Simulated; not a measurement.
# H_Al (+2) in a 64-atom cell of AlH3 (R-3c), part 2 of 2

Wanted: the geometry of H_Al at charge +2 in AlH3 (R-3c), and the states that it brings. We take a cell of 64 host atoms with 1 Al taken out and 1 H put in.

Plane-wave PAW DFT, LDA and r2SCAN; relaxation and single points of a defect supercell at fixed charge in a uniform background.

So far: Set-up; Relaxation, LDA.

### 2. Relaxation, LDA (continued)

Level of this step: plane-wave PAW DFT, LDA; relaxation of all atoms of a defect supercell at fixed charge in a uniform background.

The steps of the relaxation (22 of 28):

```csv
step,energy less that of the first step (eV),largest force component (eV/Å)
1,0.0000,0.8516
2,-1.3031,0.8112
4,-3.0464,0.8995
5,-3.7790,0.9889
6,-4.5779,1.3959
7,-5.3658,1.7565
9,-7.1213,1.7610
10,-7.9312,1.1062
11,-8.3267,1.1974
13,-9.2034,0.9404
14,-9.4326,0.6136
15,-9.5544,0.3502
16,-9.6414,0.1827
18,-9.7665,0.2370
19,-9.8063,0.1607
20,-9.8179,0.3484
22,-9.7788,0.2263
23,-9.8266,0.0685
24,-9.8192,0.1063
25,-9.8282,0.0164
27,-9.8275,0.0654
28,-9.8287,0.0182
```

Relaxation steps 22, 24, 27 were tried and not accepted.

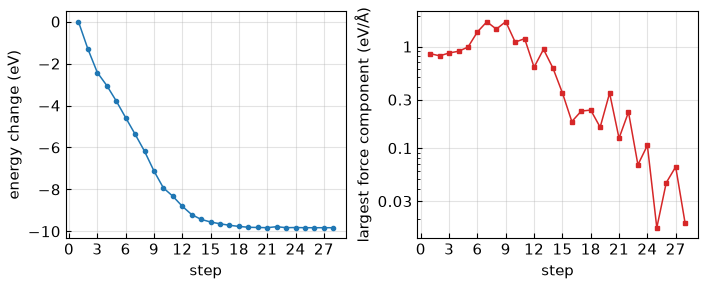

Energy and largest force along the relaxation.

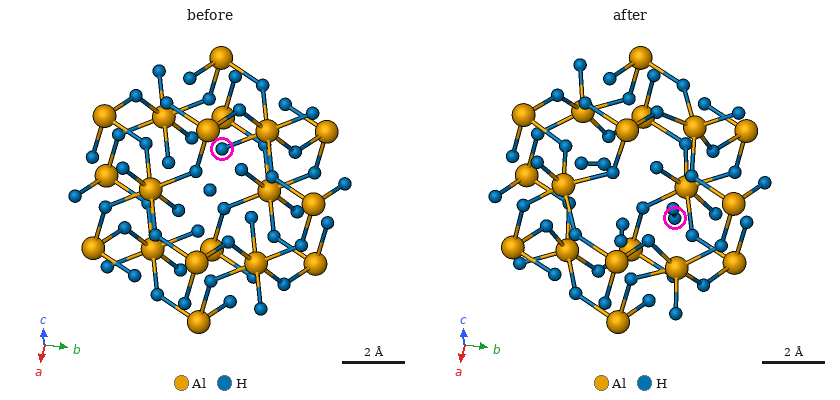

Before and after: the atoms that start within 5 Å of the centre. H28, which moves most, is ringed if it is among them.

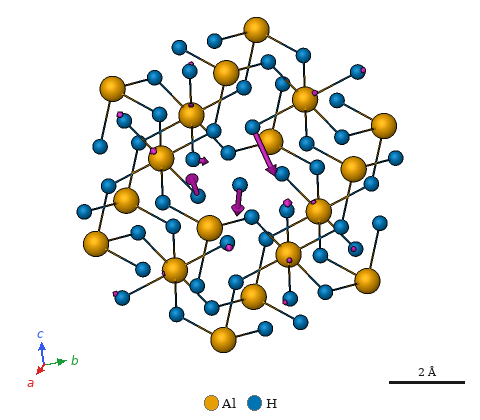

Displacements in the relaxation from the typed sites near the centre, scaled, the mean shift taken out; the longest in the cell stands for 2.58 Å.

The atoms that moved most (Å, from the sites as typed, ahead of the random displacement, the mean shift of all atoms taken out):

```csv
atom,dx,dy,dz,length
H28,-0.096,2.562,-0.268,2.577
H43,-0.508,-1.309,-1.856,2.327
H58,0.426,1.125,-1.263,1.744
H13,-0.467,0.280,-0.035,0.545
H56,-0.106,-0.308,0.410,0.524
H38,0.090,0.279,0.305,0.423
Al41,0.189,-0.280,0.249,0.419
H47,0.105,-0.288,0.174,0.353
```

The largest force component ends at 0.0182 eV/Å, within the tolerance of 0.02 eV/Å. The energy fell by 9.83 eV, counted from the randomly displaced start.

Neighbours of H58 at the end:

```csv
atom,distance (Å)
H38,0.802
H20,2.018
Al33,2.019
H13,2.111
H23,2.138
H40,2.196
H21,2.289
H35,2.330
H28,2.348
```

Among the atoms that came to bonding distance: H43–H13 0.80 Å (from 2.41); H56–H28 0.80 Å (from 2.44); H38–H58 0.80 Å (from 1.71).

### 3. Single point

Defect states can disperse in a cell of this size, so the energy is taken again at a 2×2×2 shifted mesh, on the relaxed structure. This run also reports how far each state near the gap is spread.

The sampling is now a 2×2×2 shifted mesh.

File qp2.point/input.yaml:

```yaml
crystal:
  checkpoint: "../qp2.relax.run"
  host: checkpoint
total_charge: 2
basis:
  ecutwfc: 420
  xc_grid: 2
hamiltonian:
  xc: lda
kpoints:
  mp_grid: { grid: [2, 2, 2], shift: [0.5, 0.5, 0.5] }
scf:
  occupations: { method: fermi_dirac, width: 0.01 }
  max_iter: 60
output:
  forces: true
  eigenvalues: true
  charged_corrections:
    epsilon: [5.15, 5.15, 5.35]
    static_epsilon: [11.67, 11.67, 14.54]
    defect_position: [0.5, 0.5, 0.5]
  eigenstates: { localisation: true }
  populations: true
checkpoint:
  write: "../qp2.point.run"
  compress: false
  write_wavefunctions: false
  write_every: 100000
```

Started as:

```bash
$ dft run input.yaml --threads 2 --pin off --max-ram 3768MiB --backend cpu --events-out ev --progress --plain --runs-dir out
```

Numbers of over 12 decimals in the logs are rounded to 6 here.

The log of the run:

```text
[...]
crystal.checkpoint: the structure is that of <dir>, a `relax` run, at its step 28: its result, under lda at a charge of 2 e; 64 atoms read, 0 with a starting moment; no density is read with it (checkpoint.read); crystal.structure_sha256 for this input is
[...]
Crystal: 64 atoms, lattice volume = 497.759 Å³
Basis set: ecut = 420 eV, 9777 PW (Γ), exchange–correlation on 128×128×128 points (8 copies of the dense FFT grid, shifted against one another)
Bands: 110, of which v1, the nominal top of the filled ones, is band 46 counted from 1 (45 counted from 0)
Symmetry: 1 space group operations
[...]
k-points: 4 of 8 (time reversal used)
[...]
SCF iter   1: F=—  HF=-8464.674939 eV  |F-HF|=—  |Δ(HF+E_count)|=         —  Δρ=1.05e-2  dr2=7.95e-1  ethr=1.77e-3  ⟨swp⟩=5.5  Hψ=2044  notcnv=0  defer=168
[...]
SCF iter   7: F=-8464.365624 eV  HF=-8464.365624 eV  |F-HF|=2.55e-9  |Δ(HF+E_count)|=   2.58e-7  Δρ=1.51e-6  dr2=2.06e-8  ethr=1.09e-10  ⟨swp⟩=15.2  Hψ=3435  notcnv=0
SCF 1 converged in 7 iterations: F = -8464.365624 eV  dr2 = 2.06e-8
[...]
SCF converged after 7 iterations
Free energy (F): -8464.365624 eV
[...]
Internal energy: -8464.365624 eV  (E = F + TS)
E sigma→0 (E₀):  -8464.365624 eV
Fermi energy:    3.089086 eV
[...]
--- Forces (eV/Å), atoms counted from 1 ---
  atom   1  Al    -0.02215209     0.00775207    -0.09663376
  atom   2  Al     0.04631203     0.01178917    -0.01824319
  [... 10 atoms left out ...]
  atom  13  H     -0.09813613     0.10852709     0.12649481
  [... 7 atoms left out ...]
  atom  21  H     -0.06815945    -0.04901779    -0.05252436
  [... 1 atom left out ...]
  atom  23  H      0.10445379    -0.01791507     0.18821700
  [... 4 atoms left out ...]
  atom  28  H      0.04593328    -0.14000228     0.09566099
  [... 9 atoms left out ...]
  atom  38  H     -0.00579731    -0.11000164    -0.02625471
  atom  39  H     -0.04365924     0.03073236     0.04250940
  [... 3 atoms left out ...]
  atom  43  H      0.02382950     0.02225133     0.05173590
  [... 8 atoms left out ...]
  atom  52  H     -0.04194935     0.05837477     0.00726721
  [... 3 atoms left out ...]
  atom  56  H      0.02073390     0.06520125    -0.18834338
  [... 1 atom left out ...]
  atom  58  H     -0.01638397    -0.05411582     0.16108954
  [... 6 atoms left out ...]
  max |Σ_I F_I| component: 1.85e-5 eV/Å
[...]
F Makov-Payne    = n/a  (the rows are of the electrons' constant alone; dft place-levels tells what screens the charge)
[...]
--- Band table (eV) ---
[...]
[... further k-points left out ...]
--- Löwdin populations: 64 sites ---
  site symbol       q [e]
     0     Al      2.3302
     1     Al      2.3563
  [... 10 atoms left out ...]
    12      H      0.9021
  [... 7 atoms left out ...]
    20      H      1.1927
  [... 1 atom left out ...]
    22      H      1.2174
  [... 4 atoms left out ...]
    27      H      0.9113
  [... 9 atoms left out ...]
    37      H      0.9226
    38      H      1.1809
  [... 3 atoms left out ...]
    42      H      0.9337
  [... 8 atoms left out ...]
    51      H      1.1813
  [... 3 atoms left out ...]
    55      H      0.9237
  [... 1 atom left out ...]
    57      H      0.9148
  [... 6 atoms left out ...]
  spilling = 0.009405 (of n_electrons = 92.000000)
```

Run time: 21 s. Hardware: 2 threads of Arm Neoverse V2, shared host; peak memory 0.87 GiB.

In the SCF lines HF is the Harris–Foulkes energy and dr2 the Hartree energy of the density residual, in eV; the loop may stop once dr2 is under the threshold and the program's other checks hold. Hψ counts applications of the Hamiltonian.

Under LDA at a 2×2×2 shifted mesh the largest force component on this structure is 0.19 eV/Å, so it isn't at rest in these settings.

From eigenstates.tsv, first k-point; energies on the run's zero. The participation number counts the atoms that a state is spread over, of 64; bands count from 0.

```csv
spin,band,energy (eV),occupation,participation,largest share on,share
both,40,0.809,2.00,31.8,H3,0.07
both,41,0.839,2.00,32.0,H62,0.06
both,42,1.013,2.00,35.6,H52,0.05
both,43,1.155,2.00,27.4,H3,0.09
both,44,1.242,2.00,24.8,H8,0.08
both,45,1.433,2.00,7.5,H23,0.35
both,46,4.425,0.00,45.2,Al25,0.05
both,47,4.786,0.00,55.9,Al25,0.04
both,48,4.894,0.00,57.5,Al49,0.03
both,49,5.002,0.00,55.4,Al41,0.03
both,50,5.372,0.00,55.8,Al41,0.03
```

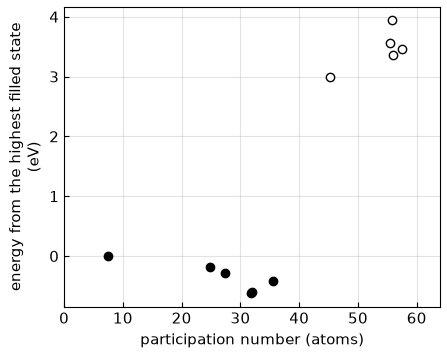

States next to the filling edge at the first k-point: energy against spread. Filled marks are occupied, open marks empty.

Under LDA at the first k-point of a 2×2×2 shifted mesh, the highest filled state is spread over 7 of 64 atoms, and the lowest empty one, 2.99 eV above it, is spread over 45 of 64 atoms.

Valence electrons by atom (Löwdin), nearest atoms first, with the excess over far atoms of the same element, which can also hold differences between inequivalent host sites (the log counts sites from 0):

```csv
atom,distance from the centre (Å),electrons,excess
H13,1.41,0.902,-0.276
H23,1.67,1.217,0.039
H28,1.74,0.911,-0.267
H58,1.74,0.915,-0.264
H38,1.82,0.923,-0.256
H56,1.84,0.924,-0.255
H43,1.85,0.934,-0.245
H21,2.93,1.193,0.014
```

### 4. Single point, r2SCAN

r2SCAN on the same structure is run to see how far the result rests on the functional, though not on the errors that semilocal functionals share; the sampling changes too, to the zone centre alone, so differences hold both changes.

The sampling is now the zone centre alone.

File qp2.r2scan/input.yaml:

```yaml
crystal:
  checkpoint: "../qp2.relax.run"
  host: checkpoint
total_charge: 2
basis:
  ecutwfc: 500
  xc_grid: 2
hamiltonian:
  xc: r2scan
kpoints:
  mp_grid: { grid: [1, 1, 1] }
scf:
  occupations: { method: fermi_dirac, width: 0.01 }
  max_iter: 60
output:
  forces: true
  eigenvalues: true
  charged_corrections:
    epsilon: [5.15, 5.15, 5.35]
    static_epsilon: [11.67, 11.67, 14.54]
    defect_position: [0.5, 0.5, 0.5]
checkpoint:
  write: "../qp2.r2scan.run"
  compress: false
  write_wavefunctions: false
  write_every: 100000
```

The log of the run:

```text
[...]
Crystal: 64 atoms, lattice volume = 497.759 Å³
Basis set: ecut = 500 eV, 12605 PW (Γ), exchange–correlation on 144×144×144 points (8 copies of the dense FFT grid, shifted against one another)
Bands: 110, of which v1, the nominal top of the filled ones, is band 46 counted from 1 (45 counted from 0)
Symmetry: 1 space group operations
[...]
k-points: 1
[...]
SCF iter   1: F=—  HF=-8894.066046 eV  |F-HF|=—  |Δ(HF+E_count)|=         —  Δρ=1.03e-2  dr2=8.46e-1  dr2_τ=2.41e-1  ethr=1.77e-3  ⟨swp⟩=5.0  Hψ=481  notcnv=0  defer=52
[...]
SCF iter   3: F=—  HF=-8894.142635 eV  |F-HF|=—  |Δ(HF+E_count)|=   5.38e-2  Δρ=1.59e-3  dr2=7.86e-3  dr2_τ=3.05e-4  ethr=3.01e-4  ⟨swp⟩=3.0  Hψ=112  notcnv=0
[...]
--- Forces (eV/Å), atoms counted from 1 ---
  atom   1  Al    -0.00831549     0.00478235    -0.01142970
  atom   2  Al    -0.00130622    -0.01591356    -0.01373377
  [... 10 atoms left out ...]
  atom  13  H      0.82753511    -0.45107332     0.23276289
  [... 7 atoms left out ...]
  atom  21  H     -0.17742244     0.02611272     0.01074591
  [... 1 atom left out ...]
  atom  23  H     -0.11303781     0.18881631    -0.05952125
  [... 4 atoms left out ...]
  atom  28  H      0.10514014    -0.60035362     0.89422048
  [... 9 atoms left out ...]
  atom  38  H     -0.49395482    -0.53063378    -0.76093082
  atom  39  H      0.05178821     0.14999012     0.01792468
  [... 3 atoms left out ...]
  atom  43  H     -0.86538036     0.48784379    -0.12243837
  [... 8 atoms left out ...]
  atom  52  H     -0.08869671     0.13074393     0.03971624
  [... 3 atoms left out ...]
  atom  56  H     -0.01036608     0.53166300    -0.92419533
  [... 1 atom left out ...]
  atom  58  H      0.54990811     0.43362555     0.81264979
  [... 6 atoms left out ...]
  max |Σ_I F_I| component: 1.62e-4 eV/Å
[...]
--- Band table (eV) ---
[...]
[key lines of the parts left out:]
SCF converged after 7 iterations
Free energy (F): -8894.144557 eV
Fermi energy:    2.907129 eV
```

Elapsed: 7.6 s, on 2 threads; peak memory 0.75 GiB.

Under r2SCAN at the zone centre alone the largest force component on this structure is 0.92 eV/Å, so it isn't at rest in these settings. Filled and empty levels lie 3.36 eV apart, against 2.45 eV under LDA at the same k-points.

### 5. One more run at this charge

The first relaxation is repeated from another random start, with a change in its input.

File qp2.try0/input.yaml:

```yaml
crystal:
  lattice:
    - [4.29437445, 2.47935828, 7.79164247]
    - [-4.29437445, 2.47935828, 7.79164247]
    - [0.0, -4.95871645, 7.7916425]
  atoms:
    - { symbol: Al, position: [0.25, 0.25, 0.25] }
    - { symbol: Al, position: [0.0, 0.0, 0.0] }
[... 10 atom lines left out ...]
    - { symbol: H, position: [0.45360754, 0.29639246, 0.625] }
    - { symbol: H, position: [0.125, 0.45360754, 0.79639246] }
[... 8 atom lines left out ...]
    - { symbol: H, position: [0.29639246, 0.625, 0.45360754] }
[... 3 atom lines left out ...]
    - { symbol: H, position: [0.20360754, 0.875, 0.54639246] }
    - { symbol: H, position: [0.375, 0.54639246, 0.70360754] }
[... 9 atom lines left out ...]
    - { symbol: H, position: [0.625, 0.45360754, 0.29639246] }
    - { symbol: H, position: [0.79639246, 0.125, 0.45360754] }
[... 3 atom lines left out ...]
    - { symbol: H, position: [0.70360754, 0.375, 0.54639246] }
[... 4 atom lines left out ...]
    - { symbol: H, position: [0.54639246, 0.20360754, 0.875] }
[... 3 atom lines left out ...]
    - { symbol: H, position: [0.875, 0.54639246, 0.20360754] }
[... 3 atom lines left out ...]
    - { symbol: H, position: [0.54639246, 0.70360754, 0.375] }
[... 1 atom line left out ...]
    - { symbol: H, position: [0.5, 0.5, 0.5] }
[... 5 atom lines left out ...]
    - { symbol: H, position: [0.54639246, 0.70360754, 0.875] }
  host:
    repeats: [2, 2, 2]
    atoms:
      - { symbol: Al, position: [0.5, 0.5, 0.5] }
      - { symbol: Al, position: [0.0, 0.0, 0.0] }
      # ... 6 more atoms of the perfect host
total_charge: 2
basis:
  ecutwfc: 420
  xc_grid: 2
hamiltonian:
  xc: lda
kpoints:
  mp_grid: { grid: [1, 1, 1] }
scf:
  occupations: { method: fixed }
  max_iter: 60
output:
  forces: true
  charged_corrections:
    epsilon: [5.15, 5.15, 5.35]
    static_epsilon: [11.67, 11.67, 14.54]
    defect_position: [0.5, 0.5, 0.5]
relax:
  f_tol: 0.02
  max_steps: 40
  random_displacement: { amplitude: 0.03, seed: 6442 }
  constraints:
    - { sites: [0, 1, 2, 3, 4, 5, 6, 7, 8, 9, 10, 11, 13, 14, 15, 16, 17, 18, 19, 20, 21, 23, 24, 25, 26, 28, 29, 30, 31, 32, 33, 34, 35, 36, 38, 39, 40, 41, 43, 44, 45, 46, 47, 48, 49, 50, 51, 52, 53, 54, 56, 58, 59, 60, 61, 62, 63], fix: xyz }
```

The log of the run:

```text
[...]
Crystal: 64 atoms, lattice volume = 497.759 Å³
Basis set: ecut = 420 eV, 9777 PW (Γ), exchange–correlation on 128×128×128 points (8 copies of the dense FFT grid, shifted against one another)
Bands: 110, of which v1, the nominal top of the filled ones, is band 46 counted from 1 (45 counted from 0)
Symmetry: 1 space group operations
k-points: 1
[...]
SCF iter   1: F=—  HF=-8455.314381 eV  |F-HF|=—  |Δ(HF+E_count)|=         —  Δρ=2.27e-2  dr2=7.69e0  ethr=1.77e-3  ⟨swp⟩=4.0  Hψ=361  notcnv=0  defer=62
[...]
SCF iter  10: F=-8453.448958 eV  HF=-8453.448958 eV  |F-HF|=1.76e-7  |Δ(HF+E_count)|=   4.63e-6  Δρ=1.72e-5  dr2=1.71e-6  ethr=1.09e-8  ⟨swp⟩=3.0  Hψ=177  notcnv=0
SCF 1 converged in 10 iterations: F = -8453.448958 eV  dr2 = 1.71e-6
[...]
relax step   1: F+E_penalty+E_count = -8453.44895791 eV  Δ(F+E_penalty+E_count) = +0.000e0 eV  max|allowed force component| = 7.755e-1 eV/Å  Δτ_max = 0.0000 Å  (10 SCF iters, dr2 threshold 1.00e-5 eV, accepted)
[... from here on, the SCF cycles and remarks between the steps are left out, and one step in 5 is shown ...]
relax step   2: F+E_penalty+E_count = -8454.39434822 eV  Δ(F+E_penalty+E_count) = -9.454e-1 eV  max|allowed force component| = 8.399e-1 eV/Å  Δτ_max = 0.1948 Å  (6 SCF iters, dr2 threshold 3.76e-5 eV, accepted)
relax step   5: F+E_penalty+E_count = -8456.80040716 eV  Δ(F+E_penalty+E_count) = -5.203e-1 eV  max|allowed force component| = 1.182e0 eV/Å  Δτ_max = 0.1951 Å  (5 SCF iters, dr2 threshold 1.00e-4 eV, accepted)
[...]
atom  28  H      0.01073683    -0.00658277    -0.00121289
  [... 9 atoms left out ...]
  atom  38  H      0.00763562     0.00439198    -0.00141139
  atom  39  H     -0.51219393     0.06536977    -0.07479655
  [... 3 atoms left out ...]
  atom  43  H      0.00229994    -0.00190070    -0.01796332
  [... 8 atoms left out ...]
  atom  52  H     -0.39871033    -0.48221056     0.11307957
  [... 3 atoms left out ...]
  atom  56  H      0.00092872     0.00011835     0.00085581
  [... 1 atom left out ...]
  atom  58  H      0.00494549     0.00417246     0.00133048
  [... 6 atoms left out ...]
  max |Σ_I F_I| component: 8.23e-5 eV/Å
[...]
E_corr1          = +0.432046  (monopole, in the medium of both constants, with the held ions' static answer)
[...]
--- Band table (eV) ---
[...]
--- Relaxed structure (30 steps of the walk, 28 accepted, 0 SCFs on fresh bases) ---
  F+E_penalty+E_count = -8462.03828311 eV   max|allowed force component| = 1.796e-2 eV/Å
  atoms:
    - { symbol: Al, position: [0.250000, 0.250000, 0.25] }
    - { symbol: Al, position: [0.0, 0.0, 0.0] }
[...]
- { symbol: H, position: [0.442025, 0.327780, 0.629918] }
[...]
- { symbol: H, position: [0.270647, 0.662380, 0.488018] }
[...]
- { symbol: H, position: [0.203608, 0.875, 0.546392] }
    - { symbol: H, position: [0.381707, 0.533922, 0.701591] }
[...]
- { symbol: H, position: [0.670936, 0.350558, 0.538746] }
    - { symbol: H, position: [0.796392, 0.125000, 0.453608] }
    [... 3 atoms left out ...]
    - { symbol: H, position: [0.398311, 0.435003, 0.682268] }
    [... 8 atoms left out ...]
    - { symbol: H, position: [0.875000, 0.546392, 0.203608] }
    [... 3 atoms left out ...]
    - { symbol: H, position: [0.728692, 0.414426, 0.499374] }
    [... 1 atom left out ...]
    - { symbol: H, position: [0.294994, 0.566428, 0.481410] }
    [... 6 atoms left out ...]
[key lines of the parts left out:]
SCF converged after 5 iterations
Free energy (F): -8462.038283 eV
Fermi energy:    1.322105 eV
```

It took 45 s on 2 threads; peak memory 0.47 GiB.

The run converged with other settings, drawn as a test and not checked for convergence; the results below rest on the first set.

What was changed: neighbours alone relax (within 2.8 A).

Its energy stands 1.186 eV above that of the sound run.

From the caveats of place-levels on the LDA run of this state at a 2×2×2 shifted mesh, each cut to its opening words:

- charge +2: how wide its charge is, is not read beside other atoms or cores, and a band state would take no correction
- charge +2: its alignment with the host at atomic sites is doubtful: the bonds of the host's hydrogens, which are not read, differ in the charged cell from the host's by [...]
- charge +2: the host's ions (past the first shell or, of a walk that freed a part, those that it held) aren't shown at rest: they stand up to 0.337 Å off their sites, 1.15 [...]
- charge +2: its sublattices stand up to 0.0342 Å off the host's, which by the two runs' forces adds about +0.02 eV to its energy against the host's, and moves the band [...]
- charge +2: its displacements don't fall off away from the defect: farther atoms stand 0.058 Å off the host's places

### 6. Outcome

| Item | Value |
| --- | --- |
| charge | +2 |
| total moment | none, the run has no spin polarisation |
| energy gained in the first finished relaxation of this state as set up | 9.83 eV, from the randomly displaced start |
| largest displacement from the ideal sites (LDA) | 2.58 Å |
| neighbours of H58 (LDA) | H 0.80, H 2.02, Al 2.02, H 2.11, H 2.14, H 2.20 Å |
| correction by place-levels, image charge and alignment (LDA) | 0.19 eV |
| move of H58 off its site | 1.74 Å |
| highest filled state at the first k-point | spread over 7 of 64 atoms |
| lowest empty state at the first k-point | 2.99 eV above it, spread over 45 of 64 atoms |

At charge +2 the cell relaxes by 9.83 eV from its start (a figure that depends in part on that start) in its first finished relaxation; after the last one (LDA) atoms stand up to 2.58 Å from the ideal sites; at the first k-point the highest filled state is spread over 7 of 64 atoms and the lowest empty one lies 2.99 eV above it. place-levels (LDA) holds charge +2 at 0 μB, and puts (+2/+1) at 2.30 eV (with band filling) (no change of the lowest state) above the valence top, with a gap of 2.28 eV. The energy fell by 9.829 eV from the randomly displaced start; against the sites as typed, H28 ends farthest off, by 2.58 Å, once the mean shift is taken out. H58 ends 1.74 Å from where it was put, so the defect's name tells the start alone. Under LDA at a 2×2×2 shifted mesh the largest force component on this structure is 0.19 eV/Å, so it isn't at rest in these settings. Limits: the images are only 8.6 Å apart; LDA makes the gap too small and tends to spread out bound carriers; force components of up to 0.19 eV/Å remain in a run at the final settings.

[Logs are printed without paths, hosts, clocks, repeated set-up lines and the standing remarks that a program may print on its own settings, such as how far it seeks lower states.]

[Hosts, paths, dates, database ids (printed as entryN), source tags and the programs' standing remarks are cut or masked in the printed files.]

[A defect's name tells the site on which it was built; relaxed atoms can leave that site.]

[For some hosts the program warned that the k-mesh of the response run may be too coarse for force constants and the static dielectric constant; such warnings are not shown here.]
